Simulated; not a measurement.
# Single-point calculation, with input and output: CuO (part 1 of 3)

CuO (Cc, 4 atoms in the cell), computed with DFT r2SCAN, scalar-relativistic, plane waves, PAW, spin-polarised.

The structure derives from an entry of the Crystallography Open Database. Figures and captions count atoms from 1; the log counts them from 0 in places.

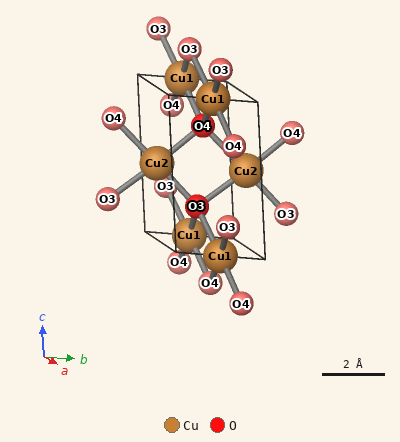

**Figure 1.** The structure (ball-and-stick view of the cell of the calculation, seen slightly off an axis; neighbours outside the cell are drawn fainter; atoms are numbered from 1 in the order of the input). An atom can appear more than once, as a periodic image. Near neighbours in the periodic cell (some may lie outside the picture): Cu has 4 O at 1.91 to 2.02 Å; O has 4 Cu at 1.91 to 2.02 Å.

### Input file
```yaml
crystal:
  lattice:
    - [2.34465, -1.7134, 0.0]
    - [2.34465, 1.7134, 0.0]
    - [-0.86055, 0.0, 5.05944]
  atoms:
    - { symbol: Cu, position: [0.0032, 0.4968, 0.0], spin: 1.0 }
    - { symbol: Cu, position: [0.4968, 0.0032, 0.5], spin: 1.0 }
    - { symbol: O, position: [0.5714, 0.4056, 0.2537] }
    - { symbol: O, position: [0.4056, 0.5714, 0.7537] }
basis:
  ecutwfc: 500
kpoints:
  mp_grid: { grid: [6, 6, 4] }
hamiltonian:
  xc: r2scan
scf:
  occupations: { method: gaussian, width: 0.1 }
  lower_state_search: "off"
output:
  forces: true
  stress: true
  eigenvalues: true
  populations: true
magnetization:
  spin_polarized: true
```

Command:
```bash
dft run input.yaml --threads 2 --pin off --max-ram 5120MiB --backend cpu --events-out ev --progress --plain --runs-dir out
```

### Log
```
Engine: dft, aarch64-unknown-linux-gnu
Pseudopotentials: kind: paw
Pseudopotential: Cu, paw, valence charge 19, recommended cutoff 500 eV (meta_gga), Cu.paw
Pseudopotential: O, paw, valence charge 6, recommended cutoff 500 eV (meta_gga), O.paw
Functional definition: r2SCAN
  parameter k0 = 0.174
  parameter k1 = 0.065
  parameter a1 = 4.9479
  exchange = r2scan_x(k0 = k0, k1 = k1, a1 = a1)
  correlation = r2scan_c
Crystal: 4 atoms, lattice volume = 40.651 Å³
Basis set: ecut = 500 eV, 1035 PW (Γ), exchange–correlation on 96×96×160 points (64 copies of the dense FFT grid, shifted against one another)
Bands: 32, of which v1, the nominal top of the filled ones, is band 25 counted from 1 (24 counted from 0)
Symmetry: 2 space group operations
Space group: Cc (ITA 9), of the structure as read, at distance tolerance 3.4e-5 Å
Magnetic group: BNS 9.37 (UNI 44), of the structure as read, at distance tolerance 3.4e-5 Å
k-points: 47 of 144 (time reversal used)
Non-local potential: Cu, projectors of the file, l = 0: 3, l = 1: 2, l = 2: 3, l = 3: 1
Non-local potential: O, projectors of the file, l = 0: 2, l = 1: 2, l = 2: 1
PAW form: soft (Blöchl's): semilocal exchange-correlation on the pseudo side does not see the compensation charge
PAW frozen core: Cu, regenerated for the run's functional (the file was generated under x = pbe(κ = 0.804, μ = 0.2195149727645171), c = pbe(β = 0.06672455060314922))
PAW frozen core: O, regenerated for the run's functional (the file was generated under x = pbe(κ = 0.804, μ = 0.2195149727645171), c = pbe(β = 0.06672455060314922))
PAW one-centre angular grid: Cu, 590 points (default); XC on 160 Gauss nodes
PAW one-centre angular grid: O, 302 points (default); XC on 160 Gauss nodes
Initial density: superposition of atomic densities (chi_scale 0.1, normalization cell, long waves kept (reshape's long-wave potential 0.00 eV rms))
Starting moments: Σ|m| = 2 μB on 2 of 4 sites
Initial wavefunctions: pseudopotential atomic-orbital guess
Functional: x = r2scan, c = r2scan; τ floored in thin density (d = 2e-4 eV/Å³)
iter 1 solved again at ethr=8.93e-4 eV; its pass at ethr=3.10e-3 eV (dr2=4.47e-1 eV) is discarded
```
